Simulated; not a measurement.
# The self-interstitial Li_i (8-fold void) in LiF (Fm-3m) at charge −1

One charge state (−1) of a self-interstitial in LiF (Fm-3m), run in a cell of 54 host atoms with 1 Li put in.

Calculated with an electronic-structure code; plane-wave PAW DFT, PBEsol; relaxation and single points of a defect supercell at fixed charge in a uniform background.

## 1. Set-up

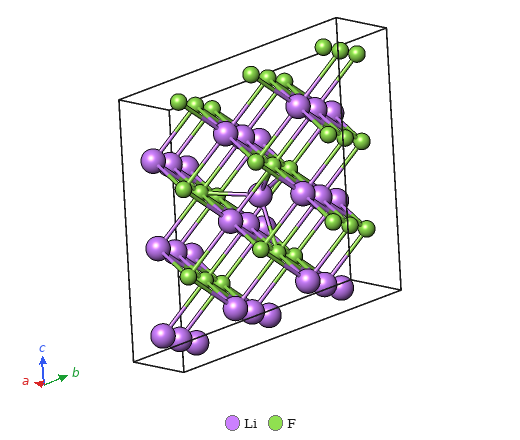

Start, viewed slightly off an axis; lithium purple, fluorine green. Bonds to atoms that aren't drawn are left out.

The cell holds 55 atoms: 28 Li and 27 F. Its edges and angles: a = 8.499 Å, b = 8.499 Å, c = 8.499 Å, α = 60.0°, β = 60.0°, γ = 60.0°. It derives from LiF (space group Fm-3m). Nearest the centre at fractional (0.083, 0.750, 0.750): Li55 at 0.00 Å, Li17 at 1.73 Å, F54 at 1.73 Å, F16 at 1.73 Å, F12 at 1.73 Å, Li5 at 1.73 Å, Li13 at 1.73 Å, Li35 at 1.73 Å. The cell carries charge −1.

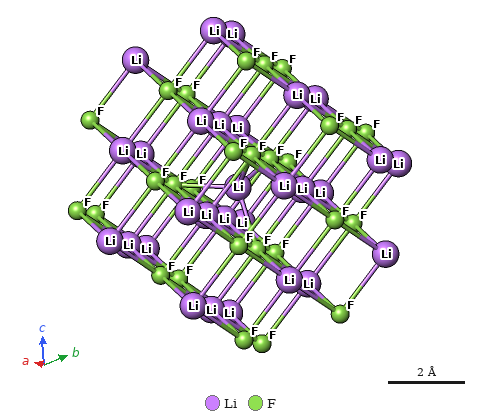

The atoms within 5 Å of the centre.

Structure file:

```xyz
55
Lattice="0.0000 6.0099 6.0099 6.0099 0.0000 6.0099 6.0099 6.0099 0.0000" Properties=species:S:1:pos:R:3 pbc="T T T"
Li    0.0000    0.0000    0.0000
F     2.0033    2.0033    2.0033
Li    2.0033    2.0033    0.0000
F     4.0066    4.0066    2.0033
Li    4.0066    4.0066    0.0000
F     6.0099    6.0099    2.0033
Li    2.0033    0.0000    2.0033
F     4.0066    2.0033    4.0066
Li    4.0066    2.0033    2.0033
F     6.0099    4.0066    4.0066
Li    6.0099    4.0066    2.0033
F     8.0132    6.0099    4.0066
Li    4.0066    0.0000    4.0066
F     6.0099    2.0033    6.0099
Li    6.0099    2.0033    4.0066
F     8.0132    4.0066    6.0099
Li    8.0132    4.0066    4.0066
F    10.0165    6.0099    6.0099
Li    0.0000    2.0033    2.0033
F     2.0033    4.0066    4.0066
Li    2.0033    4.0066    2.0033
F     4.0066    6.0099    4.0066
Li    4.0066    6.0099    2.0033
F     6.0099    8.0132    4.0066
Li    2.0033    2.0033    4.0066
F     4.0066    4.0066    6.0099
Li    4.0066    4.0066    4.0066
F     6.0099    6.0099    6.0099
Li    6.0099    6.0099    4.0066
F     8.0132    8.0132    6.0099
Li    4.0066    2.0033    6.0099
F     6.0099    4.0066    8.0132
Li    6.0099    4.0066    6.0099
F     8.0132    6.0099    8.0132
Li    8.0132    6.0099    6.0099
F    10.0165    8.0132    8.0132
Li    0.0000    4.0066    4.0066
F     2.0033    6.0099    6.0099
Li    2.0033    6.0099    4.0066
F     4.0066    8.0132    6.0099
Li    4.0066    8.0132    4.0066
F     6.0099   10.0165    6.0099
Li    2.0033    4.0066    6.0099
F     4.0066    6.0099    8.0132
Li    4.0066    6.0099    6.0099
F     6.0099    8.0132    8.0132
Li    6.0099    8.0132    6.0099
F     8.0132   10.0165    8.0132
Li    4.0066    4.0066    8.0132
F     6.0099    6.0099   10.0165
Li    6.0099    6.0099    8.0132
F     8.0132    8.0132   10.0165
Li    8.0132    8.0132    8.0132
F    10.0165   10.0165   10.0165
Li    9.0148    5.0082    5.0082
```

Screening for the image-charge correction: ε∞ = 2.09, ε0 = 9.46, from a response run on this crystal (DFPT, PBEsol) at that run's own cell.

The cell's shortest repeat is 8.5 Å.

## 2. Geometry, PBEsol

Each atom starts 0.05 Å or so off its site in a random direction: a symmetric start keeps its symmetry, and would miss off-centre moves and Jahn–Teller distortions. Forces are taken at one point at (¼, ¼, ¼). The cell holds 1 electron more than the neutral one, with a uniform background that keeps it neutral on the whole.

Contents of qm1.relax/input.yaml:

```yaml
crystal:
  lattice:
    - [0.0, 2.00329385, 2.00329385]
    - [2.00329385, 0.0, 2.00329385]
    - [2.00329385, 2.00329385, 0.0]
  atoms:
    - { symbol: Li, position: [0.0, 0.0, 0.0] }
    - { symbol: F, position: [0.5, 0.5, 0.5] }
  supercell: [3, 3, 3]
  defects: [{ interstitial: { symbol: Li, position: [0.083333, 0.75, 0.75] } }]
total_charge: -1
basis:
  ecutwfc: 420
  xc_grid: 2
hamiltonian:
  xc: pbesol
  pseudopotentials: { kind: paw, paw: { folder: soft_1 }, xc_functional: pbe }
kpoints:
  mp_grid: { grid: [1, 1, 1], shift: [0.25, 0.25, 0.25] }
scf:
  occupations: { method: fixed }
  max_iter: 100
output:
  forces: true
  charged_corrections: { epsilon: 2.09, static_epsilon: 9.46 }
relax:
  f_tol: 0.02
  max_steps: 80
  random_displacement: { amplitude: 0.05, seed: 2152 }
checkpoint:
  write: "../qm1.relax.run"
  compress: false
  write_wavefunctions: true
  write_every: 100000
```

Run with:

```bash
> dft run input.yaml --threads 4 --pin off --max-ram 7536MiB --backend cpu --events-out ev --progress --plain --runs-dir out
```

Numbers of over 12 decimals in the logs are rounded to 6 here.

The program printed:

```text
[... repeated set-up lines and file paths are left out, and long positions are rounded to six places ...]
Engine: dft, x86_64-unknown-linux-gnu
Pseudopotentials: kind: paw
Pseudopotential: Li, paw, valence charge 3, recommended cutoff 420 eV (normal), soft_1/Li.paw
Pseudopotential: F, paw, valence charge 7, recommended cutoff 420 eV (normal), soft_1/F.paw
Functional definition: PBEsol
  exchange = pbesol_x
  correlation = pbesol_c
Crystal: 55 atoms, lattice volume = 434.138 Å³
Basis set: ecut = 420 eV, 8441 PW (Γ), exchange–correlation on 120×120×120 points (8 copies of the dense FFT grid, shifted against one another)
Bands: 192, of which v1, the nominal top of the filled ones, is band 137 counted from 1 (136 counted from 0)
Symmetry: 1 space group operations
k-points: 1
Non-local potential: Li, projectors of the file, l = 0: 3, l = 1: 2, l = 2: 1
Non-local potential: F, projectors of the file, l = 0: 2, l = 1: 2, l = 2: 1
PAW form: soft (Blöchl's): semilocal exchange-correlation on the pseudo side does not see the compensation charge
PAW frozen core: F, regenerated for the run's functional, and the local potential with it (the file was generated under x = pbe(κ = 0.804, μ = 0.219515), c = pbe(β = 0.066725))
PAW one-centre angular grid: Li, 110 points (default); XC on 64 Gauss nodes
PAW one-centre angular grid: F, 110 points (default); XC on 64 Gauss nodes
Initial density: superposition of atomic densities (chi_scale 0.1, normalization cell, long waves kept (reshape's long-wave potential 0.25 eV rms))
Initial wavefunctions: pseudopotential atomic-orbital guess
Functional: x = pbesol(κ = 0.804, μ = 0.123457), c = pbesol(β = 0.046)
SCF iter   1: F=—  HF=-27363.625202 eV  |F-HF|=—  |Δ(HF+E_count)|=         —  Δρ=7.44e-2  dr2=1.81e1  ethr=3.10e-3  ⟨swp⟩=5.0  Hψ=720  notcnv=0  defer=50
preconditioner: auto → Resta (q_TF=auto, 2.527 Å⁻¹)  ε∞=3.4  [insulator: Δε(μ)=0.721 eV  Ē_g=14.856 eV  n_scr=112 (ndim 8)  ℏωp=22.8 eV  f_vac=0.000  ε∞_Penn≈3.4]
SCF iter   2: F=—  HF=-27361.830030 eV  |F-HF|=—  |Δ(HF+E_count)|=    1.80e0  Δρ=3.51e-2  dr2=3.05e0  ethr=3.10e-3  ⟨swp⟩=2.0  Hψ=290  notcnv=0  defer=47
SCF iter   3: F=—  HF=-27362.247400 eV  |F-HF|=—  |Δ(HF+E_count)|=   4.17e-1  Δρ=1.49e-2  dr2=6.74e-1  ethr=1.11e-3  ⟨swp⟩=2.0  Hψ=204  notcnv=0  defer=51
SCF iter   4: F=—  HF=-27362.282120 eV  |F-HF|=—  |Δ(HF+E_count)|=   3.47e-2  Δρ=2.26e-3  dr2=1.51e-2  ethr=2.46e-4  ⟨swp⟩=3.0  Hψ=232  notcnv=0  defer=53
SCF iter   5: F=—  HF=-27362.290981 eV  |F-HF|=—  |Δ(HF+E_count)|=   8.86e-3  Δρ=1.31e-3  dr2=4.20e-3  ethr=5.52e-6  ⟨swp⟩=2.0  Hψ=255  notcnv=0  defer=53
SCF iter   6: F=—  HF=-27362.291573 eV  |F-HF|=—  |Δ(HF+E_count)|=   5.92e-4  Δρ=3.51e-4  dr2=2.49e-4  ethr=1.53e-6  ⟨swp⟩=2.0  Hψ=302  notcnv=0  defer=53
SCF iter   7: F=—  HF=-27362.291729 eV  |F-HF|=—  |Δ(HF+E_count)|=   1.56e-4  Δρ=5.66e-5  dr2=7.72e-6  ethr=9.09e-8  ⟨swp⟩=2.0  Hψ=253  notcnv=0  defer=53
SCF iter   8: F=-27362.291741 eV  HF=-27362.291742 eV  |F-HF|=8.57e-7  |Δ(HF+E_count)|=   1.31e-5  Δρ=2.25e-5  dr2=1.28e-6  ethr=2.82e-9  ⟨swp⟩=3.0  Hψ=470  notcnv=0
SCF 1 converged in 8 iterations: F = -27362.291741 eV  dr2 = 1.28e-6
  greatest PAW one-centre occupation: 1.001 electrons in one spin orbital (limit 2), on the Li atom at site 54 (counted from 0), in its partial waves of l = 0
relax step   1: F+E_penalty+E_count = -27362.29174145 eV  Δ(F+E_penalty+E_count) = +0.000e0 eV  max|allowed force component| = 1.910e0 eV/Å  Δτ_max = 0.0000 Å  (8 SCF iters, dr2 threshold 1.00e-5 eV, accepted)
[... the SCF cycles and remarks between the steps are left out from here to the last step ...]
relax step   2: F+E_penalty+E_count = -27363.30006474 eV  Δ(F+E_penalty+E_count) = -1.008e0 eV  max|allowed force component| = 1.433e0 eV/Å  Δτ_max = 0.0850 Å  (5 SCF iters, dr2 threshold 1.00e-4 eV, accepted)
relax step   3: F+E_penalty+E_count = -27364.51913501 eV  Δ(F+E_penalty+E_count) = -1.219e0 eV  max|allowed force component| = 4.656e-1 eV/Å  Δτ_max = 0.2000 Å  (6 SCF iters, dr2 threshold 1.00e-4 eV, accepted)
relax step   4: F+E_penalty+E_count = -27364.71711662 eV  Δ(F+E_penalty+E_count) = -1.980e-1 eV  max|allowed force component| = 2.117e-2 eV/Å  Δτ_max = 0.1449 Å  (5 SCF iters, dr2 threshold 2.29e-5 eV, accepted)
relax step   5: F+E_penalty+E_count = -27364.71712386 eV  Δ(F+E_penalty+E_count) = -7.246e-6 eV  max|allowed force component| = 2.109e-2 eV/Å  Δτ_max = 0.0000 Å  (4 SCF iters, accepted)
relax step   6: F+E_penalty+E_count = -27364.72024909 eV  Δ(F+E_penalty+E_count) = -3.125e-3 eV  max|allowed force component| = 4.529e-2 eV/Å  Δτ_max = 0.0339 Å  (7 SCF iters, accepted)
relax step   7: F+E_penalty+E_count = -27364.78451969 eV  Δ(F+E_penalty+E_count) = -6.427e-2 eV  max|allowed force component| = 2.762e-1 eV/Å  Δτ_max = 0.1928 Å  (8 SCF iters, dr2 threshold 2.03e-6 eV, accepted)
relax step   8: F+E_penalty+E_count = -27364.94869866 eV  Δ(F+E_penalty+E_count) = -1.642e-1 eV  max|allowed force component| = 4.881e-1 eV/Å  Δτ_max = 0.1969 Å  (6 SCF iters, dr2 threshold 7.63e-5 eV, accepted)
relax step   9: F+E_penalty+E_count = -27364.98966002 eV  Δ(F+E_penalty+E_count) = -4.096e-2 eV  max|allowed force component| = 8.129e-1 eV/Å  Δτ_max = 0.1978 Å  (7 SCF iters, dr2 threshold 1.00e-4 eV, accepted)
relax step  10: F+E_penalty+E_count = -27365.15717212 eV  Δ(F+E_penalty+E_count) = -1.675e-1 eV  max|allowed force component| = 4.052e-1 eV/Å  Δτ_max = 0.1146 Å  (6 SCF iters, dr2 threshold 1.00e-4 eV, accepted)
relax step  11: F+E_penalty+E_count = -27365.22012605 eV  Δ(F+E_penalty+E_count) = -6.295e-2 eV  max|allowed force component| = 2.096e-1 eV/Å  Δτ_max = 0.2000 Å  (5 SCF iters, dr2 threshold 4.08e-5 eV, accepted)
relax step  12: F+E_penalty+E_count = -27365.23964715 eV  Δ(F+E_penalty+E_count) = -1.952e-2 eV  max|allowed force component| = 9.909e-2 eV/Å  Δτ_max = 0.0233 Å  (5 SCF iters, dr2 threshold 1.09e-5 eV, accepted)
relax step  13: F+E_penalty+E_count = -27365.32131856 eV  Δ(F+E_penalty+E_count) = -8.167e-2 eV  max|allowed force component| = 1.700e-1 eV/Å  Δτ_max = 0.2000 Å  (8 SCF iters, dr2 threshold 2.20e-6 eV, accepted)
relax step  14: F+E_penalty+E_count = -27365.28238812 eV  Δ(F+E_penalty+E_count) = +3.893e-2 eV  max|allowed force component| = 3.689e-1 eV/Å  Δτ_max = 0.1948 Å  (7 SCF iters, dr2 threshold 6.46e-6 eV, rejected (line search))
relax step  15: F+E_penalty+E_count = -27365.37722236 eV  Δ(F+E_penalty+E_count) = -5.590e-2 eV  max|allowed force component| = 6.672e-2 eV/Å  Δτ_max = 0.0974 Å  (8 SCF iters, accepted)
relax step  16: F+E_penalty+E_count = -27365.40244504 eV  Δ(F+E_penalty+E_count) = -2.522e-2 eV  max|allowed force component| = 3.053e-2 eV/Å  Δτ_max = 0.1000 Å  (7 SCF iters, dr2 threshold 6.86e-7 eV, accepted)
SCF iter   1: F=—  HF=-27365.409806 eV  |F-HF|=—  |Δ(HF+E_count)|=         —  Δρ=2.32e-3  dr2=4.02e-2  ethr=1.61e-4  ⟨swp⟩=5.0  Hψ=333  notcnv=0  defer=50
SCF iter   2: F=—  HF=-27365.404137 eV  |F-HF|=—  |Δ(HF+E_count)|=   5.67e-3  Δρ=1.10e-3  dr2=3.46e-3  ethr=1.47e-5  ⟨swp⟩=2.0  Hψ=204  notcnv=0  defer=52
SCF iter   3: F=—  HF=-27365.404132 eV  |F-HF|=—  |Δ(HF+E_count)|=   5.64e-6  Δρ=4.02e-4  dr2=4.06e-4  ethr=1.26e-6  ⟨swp⟩=2.0  Hψ=235  notcnv=0  defer=51
SCF iter   4: F=—  HF=-27365.404155 eV  |F-HF|=—  |Δ(HF+E_count)|=   2.31e-5  Δρ=1.33e-4  dr2=5.23e-5  ethr=1.48e-7  ⟨swp⟩=2.0  Hψ=233  notcnv=0  defer=47
SCF iter   5: F=—  HF=-27365.404676 eV  |F-HF|=—  |Δ(HF+E_count)|=   5.22e-4  Δρ=2.36e-5  dr2=1.66e-6  ethr=1.91e-8  ⟨swp⟩=2.0  Hψ=195  notcnv=0  defer=47
SCF iter   6: F=—  HF=-27365.404677 eV  |F-HF|=—  |Δ(HF+E_count)|=   5.54e-7  Δρ=1.56e-5  dr2=6.06e-7  ethr=6.07e-10  ⟨swp⟩=2.0  Hψ=268  notcnv=0  defer=47
SCF iter   7: F=-27365.404677 eV  HF=-27365.404677 eV  |F-HF|=6.59e-9  |Δ(HF+E_count)|=   1.14e-7  Δρ=2.94e-6  dr2=2.13e-8  ethr=3.65e-11  ⟨swp⟩=2.0  Hψ=586  notcnv=0
SCF 17 converged in 7 iterations: F = -27365.404677 eV  dr2 = 2.13e-8
relax step  17: F+E_penalty+E_count = -27365.40467679 eV  Δ(F+E_penalty+E_count) = -2.232e-3 eV  max|allowed force component| = 7.432e-3 eV/Å  Δτ_max = 0.0293 Å  (7 SCF iters, accepted)
NSCF: frozen V_eff on 1 k-points
the band table was solved once a step of the walk had ended and its energy, with any forces and stress, was formed, with the checks that follow a solve (912 applications of the Hamiltonian). They found nothing against the state; [...]
SCF converged after 7 iterations
Free energy (F): -27365.404677 eV
Harris-Foulkes:  -27365.404677 eV  (|F-HF|=6.59e-9)
Internal energy: -27365.404677 eV  (E = F + TS)
E sigma→0 (E₀):  -27365.404677 eV
Fermi energy:    9.373877 eV
--- Per-component energies (eV) ---
  E_band       = -3182.405172
  E_kinetic    = 5874.407735
  E_local      = -17800.761249  (includes V_loc(G=0)·N_el)
  E_nonlocal   = 1826.713267
  E_hartree    = 6187.289590
  E_xc         = -2339.709598
  E_vxc        = -3023.310227  (∫ρ·V_xc dr)
  E_paw        = -5991.100616  (= ΣΔE_a)
  E_vpaw       = -2434.059513  (= ΣTr[D̂ρ^β])
  E_aug_tail   = 0.026494  (compensation charges beyond the density's cutoff)
  E_ewald      = -15123.416251
  E_core_change = 1.145952  (= ΣΔE_core)
  E_smearing   = -0.000000  (= −TS)
  E_closure    = 0.000000  (closes the sum)
  E_deformation_potential = -16.159297  (in the stress; not in F)
  Σ components = -27365.404677   (vs F -27365.404677, Δ=0.00e0)
--- Forces (eV/Å), atoms counted from 1 ---
  atom   1  Li    -0.00366696    -0.00054684    -0.00066907
  atom   2  F     -0.00049713     0.00004812     0.00019042
  [... 2 atoms left out ...]
  atom   5  Li     0.00006237    -0.00293493     0.00121586
  [... 6 atoms left out ...]
  atom  12  F      0.00234562     0.00106264     0.00224696
  atom  13  Li    -0.00006199     0.00120065    -0.00283336
  [... 2 atoms left out ...]
  atom  16  F      0.00181999     0.00289971     0.00200623
  atom  17  Li     0.00061159     0.00063166     0.00118718
  atom  18  F     -0.00188109    -0.00055609    -0.00087240
  [... 16 atoms left out ...]
  atom  35  Li    -0.00139589    -0.00204765    -0.00156558
  [... 12 atoms left out ...]
  atom  48  F     -0.00510682    -0.00198316    -0.00456890
  [... 5 atoms left out ...]
  atom  54  F      0.00743372     0.00501560     0.00524071
  atom  55  Li     0.00019179    -0.00097732    -0.00139896
  max |Σ_I F_I| component: 7.38e-5 eV/Å
--- Charged-cell corrections in eV (Makov–Payne, q = -1.000 e, ε = 9.460) ---
  F (periodic)     = -27365.404677  (uncorrected; the corrections below are reported, never added to it)
  E_corr1          = +0.290309  (monopole, q²α_M/2εL)
  F Makov-Payne    = -27365.114367  (F + E_corr1; no measured alignment; for a localised charge, not one spread in a band: unchecked)
  no potential alignment in this run, which stands beside a crystal: run the host's input off dft write-host-input, and read the two finished runs by dft place-levels (neither reads a slab, a wire or a sheet, whose cell leaves a vacuum)
--- Band table (eV) ---
  k-point 0: bands = ["-39.1793", "-39.1688", "-39.1545", "-39.1541", [... 184 left out ...] "18.8601", "18.8617", "19.0087", "19.0097"]
--- Relaxed structure (17 steps of the walk, 16 accepted, 0 SCFs on fresh bases) ---
  F+E_penalty+E_count = -27365.40467679 eV   max|allowed force component| = 7.432e-3 eV/Å
  atoms:
    - { symbol: Li, position: [0.002091, 0.002914, 0.002762] }
    - { symbol: F, position: [0.169856, 0.167682, 0.167532] }
    [... 2 atoms left out ...]
    - { symbol: Li, position: [-0.001433, 0.022780, 0.664271] }
    [... 6 atoms left out ...]
    - { symbol: F, position: [0.192165, 0.506321, 0.858232] }
    - { symbol: Li, position: [-0.001432, 0.664414, 0.022632] }
    [... 2 atoms left out ...]
    - { symbol: F, position: [0.192107, 0.858412, 0.506154] }
    - { symbol: Li, position: [-0.049064, 0.616349, 0.616229] }
    - { symbol: F, position: [0.172090, 0.838232, 0.838063] }
    [... 16 atoms left out ...]
    - { symbol: Li, position: [0.357255, 0.664168, 0.664041] }
    [... 12 atoms left out ...]
    - { symbol: F, position: [0.811685, 0.478089, 0.829426] }
    [... 5 atoms left out ...]
    - { symbol: F, position: [0.840120, 0.857786, 0.857636] }
    - { symbol: Li, position: [0.053770, 0.719059, 0.718903] }
```

The job ended after 56 s (4 threads of Intel Xeon Platinum 8375C at 2.90GHz (Ice Lake), shared host; peak memory 0.86 GiB; 3.1 min of CPU time).

The steps of the relaxation:

| step | energy less that of the first step (eV) | largest force component (eV/Å) |
| --- | --- | --- |
| 1 | 0.0000 | 1.9100 |
| 2 | -1.0083 | 1.4326 |
| 3 | -2.2274 | 0.4656 |
| 4 | -2.4254 | 0.0212 |
| 5 | -2.4254 | 0.0211 |
| 6 | -2.4285 | 0.0453 |
| 7 | -2.4928 | 0.2762 |
| 8 | -2.6570 | 0.4881 |
| 9 | -2.6979 | 0.8129 |
| 10 | -2.8654 | 0.4052 |
| 11 | -2.9284 | 0.2096 |
| 12 | -2.9479 | 0.0991 |
| 13 | -3.0296 | 0.1700 |
| 14 | -2.9906 | 0.3689 |
| 15 | -3.0855 | 0.0667 |
| 16 | -3.1107 | 0.0305 |
| 17 | -3.1129 | 0.0074 |

Relaxation step 14 was tried and not accepted.

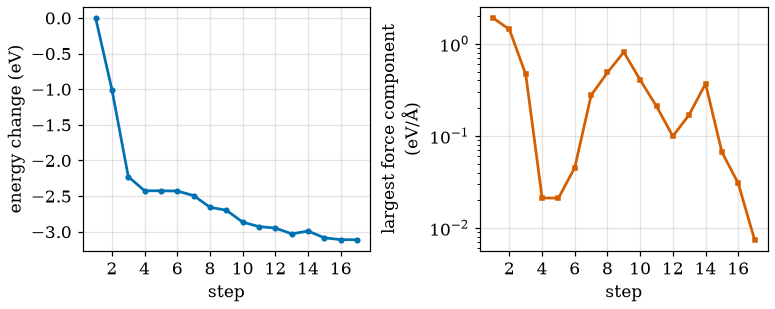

Energy and largest force along the relaxation.

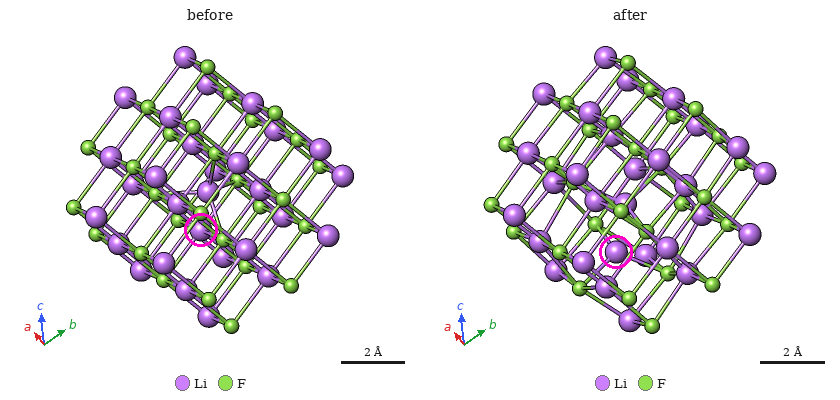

Before and after: the atoms that start within 5 Å of the centre. Li17, which moves most, is ringed if it is among them.

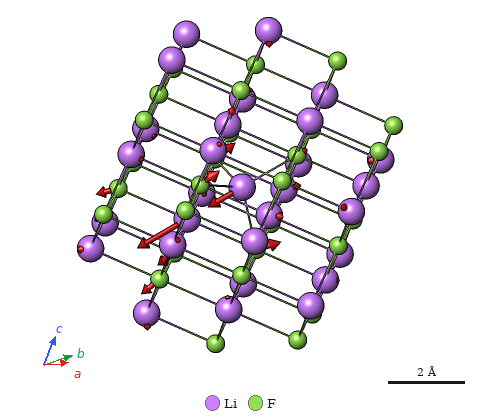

Displacements in the relaxation from the typed sites near the centre, exaggerated, the mean shift taken out; the longest in the cell stands for 1.04 Å.

The atoms that moved most (Å, from the sites as typed, ahead of the random displacement, the mean shift of all atoms taken out):

| atom | dx | dy | dz | length |
| --- | --- | --- | --- | --- |
| Li17 | -0.601 | -0.599 | -0.599 | 1.038 |
| Li55 | -0.368 | -0.365 | -0.365 | 0.634 |
| F12 | 0.193 | 0.302 | 0.190 | 0.406 |
| F16 | 0.193 | 0.189 | 0.302 | 0.405 |
| F54 | 0.298 | 0.186 | 0.186 | 0.398 |
| F10 | -0.267 | -0.156 | -0.156 | 0.347 |
| F48 | -0.150 | -0.154 | -0.263 | 0.340 |
| F52 | -0.150 | -0.263 | -0.154 | 0.340 |

The largest force component ends at 0.0074 eV/Å, within the tolerance of 0.02 eV/Å. The energy fell by 3.11 eV, counted from the randomly displaced start.

Neighbours of Li55 at the end:

| atom | distance (Å) |
| --- | --- |
| F16 | 1.783 |
| F12 | 1.783 |
| F54 | 1.785 |
| Li17 | 2.139 |
| Li35 | 2.214 |
| Li5 | 2.215 |
| Li13 | 2.215 |
| F18 | 2.475 |

(Continued in part 2 of 2.)

[Logs are printed without paths, hosts, clocks, repeated set-up lines and the standing remarks that a program may print on its own settings, such as how far it seeks lower states.]

[Hosts, paths, dates, database ids (printed as entryN), source tags and the programs' standing remarks are cut or masked in the printed files.]

[A defect's name tells the site on which it was built; relaxed atoms can leave that site.]

[For some hosts the program warned that the k-mesh of the response run may be too coarse for force constants and the static dielectric constant; such warnings are not shown here.]
